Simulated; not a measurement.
# MnO: which moments are parallel?

MnO in the orthorhombic space group Cmc2₁. Collinear spins, r²SCAN+U. Red arrows stand for moments up, blue ones for moments down; the arrows' direction in space is only a way to draw them. Other atoms are drawn small. Thin lines mark a cell that repeats in the calculation.

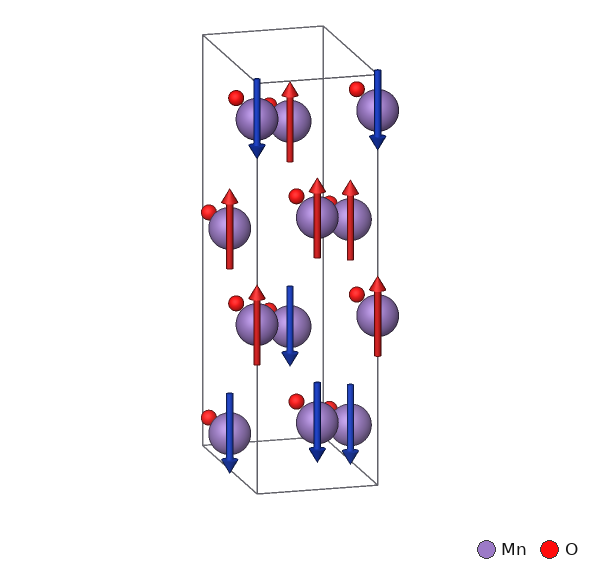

The Mn atoms carry 4.09 μB each, as the program attributes them to the atoms. Weaker moments, up to 0.16 μB on O, have no arrow. Counted once each, as many moments point up as down, so the order is antiferromagnetic; the picture shows some atoms more than once. Whether this order is the lowest in energy takes runs of other orders to tell.

The run (SCF, r2SCAN+U, spin-polarised, MnO, 16 atoms, k-mesh 8×2×4, cutoff 500 eV) took 75 s on 4 threads of Arm Neoverse V1, shared host.
